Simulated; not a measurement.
# Vibrational modes of CO₂

CO₂ (space group P4₂/mnm, No. 136), a = 4.646 Å and c = 4.694 Å. The arrows show how the atoms move in two of the vibrations at the zone centre; half a period later all arrows turn round. Modes computed with PBEsol by linear response, at the computed lattice constants.

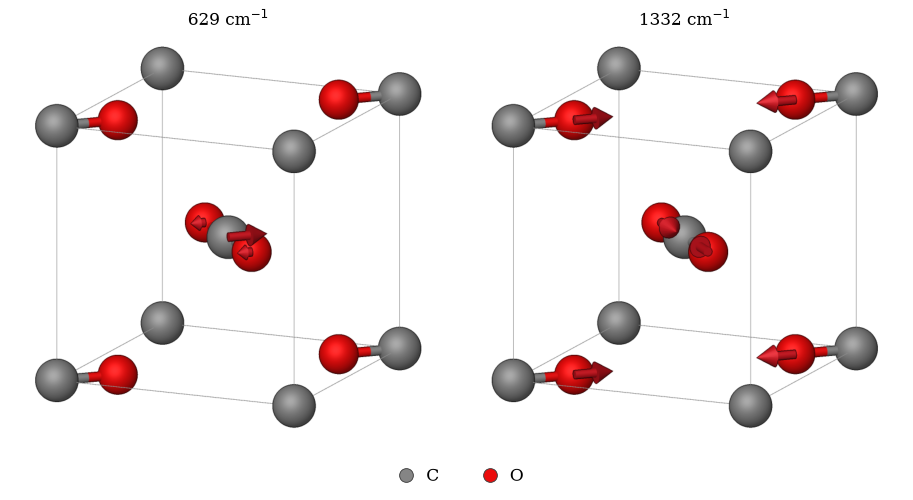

- The mode at 629 cm⁻¹ is twofold, so the motion can also point elsewhere; in it C has 73 % of the kinetic energy.
- The mode at 1332 cm⁻¹: only O atoms move.

The run says nothing on whether this crystal structure is the stable one.

Run time: 6.4 s on 8 threads of Arm Neoverse V2, shared host (DFPT phonons, PBEsol, CO2, 6 atoms, k-mesh 6×6×4, cutoff 420 eV).
